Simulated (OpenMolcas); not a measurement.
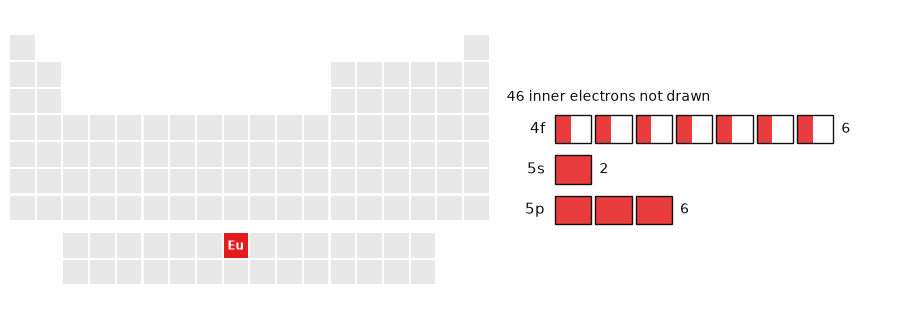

Left, the place of europium in the periodic table; right, the outer shells of the leading configuration of the lowest level: a box for each of the 2l + 1 orbitals, shaded by the share of the shell that is filled, with the electron count at the right.

# Eu³⁺: multiconfigurational calculation (part 1 of 2)

- system: Eu³⁺, among 12 point charges of −2 e at 2.78 Å, cuboctahedron (Oh), whose field is part of the energies.
- method: state-averaged CASSCF, active space 6 electrons in the shell 4f, basis ANO-RCC-VDZP, DKH2 scalar Hamiltonian, spin-orbit coupling by RASSI with atomic mean-field integrals (OpenMolcas)

### Input file
```
&GATEWAY
Coord
1

Eu 0.0 0.0 0.0
Basis=ANO-RCC-VDZP
Group=XYZ
NoMove
AngMom=0.0 0.0 0.0
AMFI
XField
6 Angstrom 0
1.965757 1.965757 0.000000 -2.000000
1.965757 -1.965757 0.000000 -2.000000
0.000000 1.965757 1.965757 -2.000000
0.000000 1.965757 -1.965757 -2.000000
1.965757 0.000000 1.965757 -2.000000
1.965757 0.000000 -1.965757 -2.000000
&SEWARD
&RASSCF
FileOrb=start.orb
Symmetry=1
Spin=7
nActEl=6 0 0
Inactive=15 12
Ras2=0 7
CIRoot=7 7 1
SDav=7
CIMx=300
Iter=120 100
PrWF=0.3
OrbListing=Nothing
MaxOrb=0
>>> COPY $Project.JobIph JOB001
&RASSCF
FileOrb=start.orb
Symmetry=1
Spin=5
nActEl=6 0 0
Inactive=15 12
Ras2=0 7
CIRoot=140 140 1
SDav=140
CIMx=300
Iter=120 100
PrWF=0.3
OrbListing=Nothing
MaxOrb=0
CIOnly
>>> COPY $Project.JobIph JOB002
&RASSCF
FileOrb=start.orb
Symmetry=1
Spin=3
nActEl=6 0 0
Inactive=15 12
Ras2=0 7
CIRoot=162 162 1
SDav=588
CIMx=300
Iter=120 100
PrWF=0.3
OrbListing=Nothing
MaxOrb=0
CIOnly
>>> COPY $Project.JobIph JOB003
&RASSI
NrOfJobIphs=3 7 77 3
1 2 3 4 5 6 7
1 2 3 4 5 6 7 8 9 10 11 12 13 14 15 16 17 18 19 20 21 22 23 24 25 26 27
28 29 30 31 32 33 34 35 36 37 38 39 40 41 42 43 44 45 46 47 48 49 50 51
52 53 54 55 56 57 58 59 60 61 62 63 64 65 66 67 68 69 70 71 72 73 74 75
76 77
1 2 3
IphNames
JOB001
JOB002
JOB003
EJob
SpinOrbit
DIPRint=1.0
SOCoupling=1000.0
Subsets=2
Property=9
'ANGMOM' 1 'ANGMOM' 2 'ANGMOM' 3 'MLTPL  1' 1 'MLTPL  1' 2 'MLTPL  1' 3
'AMFI' 1 'AMFI' 2 'AMFI' 3
SOProperty=3
'ANGMOM' 1 'ANGMOM' 2 'ANGMOM' 3
```

The file start.orb holds starting orbitals from an earlier step. A driver script formed the levels outside the program, from RASSI's spin-orbit matrix and the active-space energies, averaged over the components of each term or state.

Run as:
```bash
OMP_NUM_THREADS=1 MOLCAS_MEM=2252 MOLCAS_PROJECT=a pymolcas a.inp > a.log  # once for each step of the input, in one work folder
```

### The program's output (extracts)
```
--- SEWARD ---
Basis set label: EU.ANO-RCC...7S6P4D2F1G.

      Electronic valence basis set:
      ------------------
      Associated Effective Charge  63.000000 au
      Associated Actual Charge     63.000000 au
      Nuclear Model: Point charge

      Shell  nPrim  nBasis  Cartesian Spherical Contaminant
         s      25       7        X
         p      22       6        X
         d      15       4                 X
         f      11       2                 X
         g       4       1                 X
                  Relativistic Douglas-Kroll-Hess integrals:
                    - DKH order of Hamiltonian: 2
                    - DKH order of Properties : 0
                  Atomic mean-field integrals
--- RASSCF ---
Wave function specifications:
      -----------------------------

      Number of closed shell electrons          54
      Number of electrons in active shells       6
      Max number of holes in RAS1 space          0
      Max nr of electrons in RAS3 space          0
      Number of inactive orbitals               27
      Number of active orbitals                  7
      Number of secondary orbitals              34
      Spin quantum number                      3.0
      State symmetry                             1
Orbital specifications:
      -----------------------

      Symmetry species                           1   2
                                                ag  au
      Frozen orbitals                            0   0
      Inactive orbitals                         15  12
      Active orbitals                            0   7
      RAS1 orbitals                              0   0
      RAS2 orbitals                              0   7
      RAS3 orbitals                              0   0
      Secondary orbitals                        21  13
      Deleted orbitals                           0   0
      Number of basis functions                 36  32
      Number of CSFs                             7
      Number of root(s) required                 7
      Iter CI   SX   CI       RASSCF       Energy    max ROT     max BLB   max BLB  Level Ln srch  Step   QN
          iter iter root      energy       change     param      element    value   shift minimum  type update
 Nr of preliminary CI iterations:   1
      Total energies have been shifted. Add               -10000.00 au
        1   1    8    0  -847.07369716    0.00E+00   9.50E-02   10  23 2 -2.98E-01*  0.00   0.00    SX    NO
        2   1    9    0  -847.18164866   -1.08E-01* -7.17E-02   12  25 1 -1.50E-01*  0.30   0.00    SX    NO
        3   1    8    0  -847.21413495   -3.25E-02* -4.90E-02    9  25 2  1.01E-01*  0.02   0.00    SX    NO
        4   1    8    0  -847.22160129   -7.47E-03* -3.85E-02   10  23 2  7.23E-02*  0.22   0.00    SX    NO
        5   1    8    0  -847.22827632   -6.68E-03* -1.47E-02    9  25 2  5.49E-02*  0.07   0.59    LS   YES
        6   1    7    0  -847.23529057   -7.01E-03* -1.15E-03    9  25 2  6.53E-03*  0.13   1.09    QN   YES
        7   1    6    0  -847.23533942   -4.88E-05*  7.76E-04   10  23 1  2.46E-04*  0.13   1.01    QN   YES
        8   1    6    0  -847.23533953   -1.05E-07*  3.60E-04   16  22 2  2.26E-04*  0.13   0.54    LS   YES
        9   1    6    0  -847.23533984   -3.14E-07* -2.05E-05   10  23 1  6.34E-05   0.13   1.00    QN   YES
       10   1    5    0  -847.23533985   -1.08E-08* -5.30E-06   10  20 2  1.14E-05   0.13   1.18    QN   YES
       11   1    3    0  -847.23533985   -3.67E-10   2.86E-07   12  25 1 -1.28E-06   0.13   1.03    QN   YES
      Convergence after 11 iterations
       12   1    3    0  -847.23533985    3.64E-12   2.86E-07   14  27 1 -1.68E-07   0.13   1.03    QN   YES
      Natural orbitals and occupation numbers for root  1
      sym 2:   1.000000   1.000000   0.000000   1.000000   1.000000   1.000000   1.000000
      Natural orbitals and occupation numbers for root  2
      sym 2:   1.000000   1.000000   1.000000   1.000000   1.000000  -0.000000   1.000000
      Natural orbitals and occupation numbers for root  3
      sym 2:   1.000000   1.000000   1.000000   1.000000   0.000000   1.000000   1.000000
::    RASSCF root number  1 Total energy: -10847.23566906
::    RASSCF root number  2 Total energy: -10847.23566906
::    RASSCF root number  3 Total energy: -10847.23566906
::    RASSCF root number  4 Total energy: -10847.23559471
::    RASSCF root number  5 Total energy: -10847.23492570
::    RASSCF root number  6 Total energy: -10847.23492570
::    RASSCF root number  7 Total energy: -10847.23492570
--- RASSCF ---
Wave function specifications:
      -----------------------------

      Number of closed shell electrons          54
      Number of electrons in active shells       6
      Max number of holes in RAS1 space          0
      Max nr of electrons in RAS3 space          0
      Number of inactive orbitals               27
      Number of active orbitals                  7
      Number of secondary orbitals              34
      Spin quantum number                      2.0
      State symmetry                             1
Orbital specifications:
      -----------------------

      Symmetry species                           1   2
                                                ag  au
      Frozen orbitals                            0   0
      Inactive orbitals                         15  12
      Active orbitals                            0   7
      RAS1 orbitals                              0   0
      RAS2 orbitals                              0   7
      RAS3 orbitals                              0   0
      Secondary orbitals                        21  13
      Deleted orbitals                           0   0
      Number of basis functions                 36  32
      Number of CSFs                           140
      Number of root(s) required               140
      Iter CI   SX   CI       RASSCF       Energy    max ROT     max BLB   max BLB  Level Ln srch  Step   QN
          iter iter root      energy       change     param      element    value   shift minimum  type update
 Nr of preliminary CI iterations:   1
        1   1    0    0-10847.01185444    0.00E+00   0.00E+00   16  29 2 -1.71E-02*  0.00   0.00    SX    NO
      Natural orbitals and occupation numbers for root  1
      sym 2:   0.939720   0.823851   0.847277   0.941531   0.790933   0.783372   0.873316
      Natural orbitals and occupation numbers for root  2
      sym 2:   0.940188   0.783827   0.791551   0.942036   0.872218   0.823851   0.846329
      Natural orbitals and occupation numbers for root  3
      sym 2:   0.927913   0.887896   0.809624   0.780924   0.781051   0.906276   0.906317
::    RASSCF root number  1 Total energy: -10847.12471759
::    RASSCF root number  2 Total energy: -10847.12471759
::    RASSCF root number  3 Total energy: -10847.12460380
::    RASSCF root number  4 Total energy: -10847.12460380
::    RASSCF root number  5 Total energy: -10847.12460380
::    RASSCF root number  6 Total energy: -10847.10912826
::    RASSCF root number  7 Total energy: -10847.10906956
::    RASSCF root number  8 Total energy: -10847.10906956
::    RASSCF root number  9 Total energy: -10847.10906956
::    RASSCF root number 10 Total energy: -10847.10902653
::    RASSCF root number 11 Total energy: -10847.10902653
::    RASSCF root number 12 Total energy: -10847.10884830
::    RASSCF root number 13 Total energy: -10847.10884830
::    RASSCF root number 14 Total energy: -10847.10884830
::    RASSCF root number 15 Total energy: -10847.10847054
::    RASSCF root number 16 Total energy: -10847.10847054
::    RASSCF root number 17 Total energy: -10847.10847054
::    RASSCF root number 18 Total energy: -10847.10839376
::    RASSCF root number 19 Total energy: -10847.10839376
::    RASSCF root number 20 Total energy: -10847.10834358
::    RASSCF root number 21 Total energy: -10847.10834358
::    RASSCF root number 22 Total energy: -10847.10834358
::    RASSCF root number 23 Total energy: -10847.10308732
::    RASSCF root number 24 Total energy: -10847.10308732
::    RASSCF root number 25 Total energy: -10847.10308732
::    RASSCF root number 26 Total energy: -10847.10282008
::    RASSCF root number 27 Total energy: -10847.10280683
::    RASSCF root number 28 Total energy: -10847.10280683
::    RASSCF root number 29 Total energy: -10847.10280683
::    RASSCF root number 30 Total energy: -10847.10279130
--- RASSCF ---
Wave function specifications:
      -----------------------------

      Number of closed shell electrons          54
      Number of electrons in active shells       6
      Max number of holes in RAS1 space          0
      Max nr of electrons in RAS3 space          0
      Number of inactive orbitals               27
      Number of active orbitals                  7
      Number of secondary orbitals              34
      Spin quantum number                      1.0
      State symmetry                             1
Orbital specifications:
      -----------------------

      Symmetry species                           1   2
                                                ag  au
      Frozen orbitals                            0   0
      Inactive orbitals                         15  12
      Active orbitals                            0   7
      RAS1 orbitals                              0   0
      RAS2 orbitals                              0   7
      RAS3 orbitals                              0   0
      Secondary orbitals                        21  13
      Deleted orbitals                           0   0
      Number of basis functions                 36  32
      Number of CSFs                           588
      Number of root(s) required               162
      Iter CI   SX   CI       RASSCF       Energy    max ROT     max BLB   max BLB  Level Ln srch  Step   QN
          iter iter root      energy       change     param      element    value   shift minimum  type update
 Nr of preliminary CI iterations:   1
        1   1    0    0-10847.00427940    0.00E+00   0.00E+00   16  29 2 -1.84E-02*  0.00   0.00    SX    NO
      Natural orbitals and occupation numbers for root  1
      sym 2:   0.868853   0.881564   0.829341   0.873808   0.839404   0.833777   0.873253
      Natural orbitals and occupation numbers for root  2
      sym 2:   0.872903   0.881780   0.829519   0.872430   0.841886   0.831559   0.869923
      Natural orbitals and occupation numbers for root  3
      sym 2:   0.873840   0.881544   0.833653   0.868749   0.829496   0.839356   0.873362
::    RASSCF root number  1 Total energy: -10847.03116622
::    RASSCF root number  2 Total energy: -10847.03116622
::    RASSCF root number  3 Total energy: -10847.03116622
::    RASSCF root number  4 Total energy: -10847.02595019
::    RASSCF root number  5 Total energy: -10847.02595019
::    RASSCF root number  6 Total energy: -10847.02595019
::    RASSCF root number  7 Total energy: -10847.02594507
::    RASSCF root number  8 Total energy: -10847.02594507
::    RASSCF root number  9 Total energy: -10847.02594507
::    RASSCF root number 10 Total energy: -10847.02593073
::    RASSCF root number 11 Total energy: -10847.02593073
::    RASSCF root number 12 Total energy: -10847.02571421
::    RASSCF root number 13 Total energy: -10847.02571421
::    RASSCF root number 14 Total energy: -10847.02571421
::    RASSCF root number 15 Total energy: -10847.02559697
::    RASSCF root number 16 Total energy: -10847.02559697
::    RASSCF root number 17 Total energy: -10847.02559697
::    RASSCF root number 18 Total energy: -10847.02553932
::    RASSCF root number 19 Total energy: -10847.02553932
::    RASSCF root number 20 Total energy: -10847.02551290
::    RASSCF root number 21 Total energy: -10847.02551290
::    RASSCF root number 22 Total energy: -10847.02551290
::    RASSCF root number 23 Total energy: -10847.02549005
::    RASSCF root number 24 Total energy: -10847.02549005
::    RASSCF root number 25 Total energy: -10847.02549005
::    RASSCF root number 26 Total energy: -10847.02545957
::    RASSCF root number 27 Total energy: -10847.02159180
::    RASSCF root number 28 Total energy: -10847.02159180
::    RASSCF root number 29 Total energy: -10847.02159180
::    RASSCF root number 30 Total energy: -10847.02158326
```

(Continued in part 2.) Outcome of the run: converged.

Run time: the OpenMolcas run behind this took 66 s of wall time on one thread (processor not recorded).
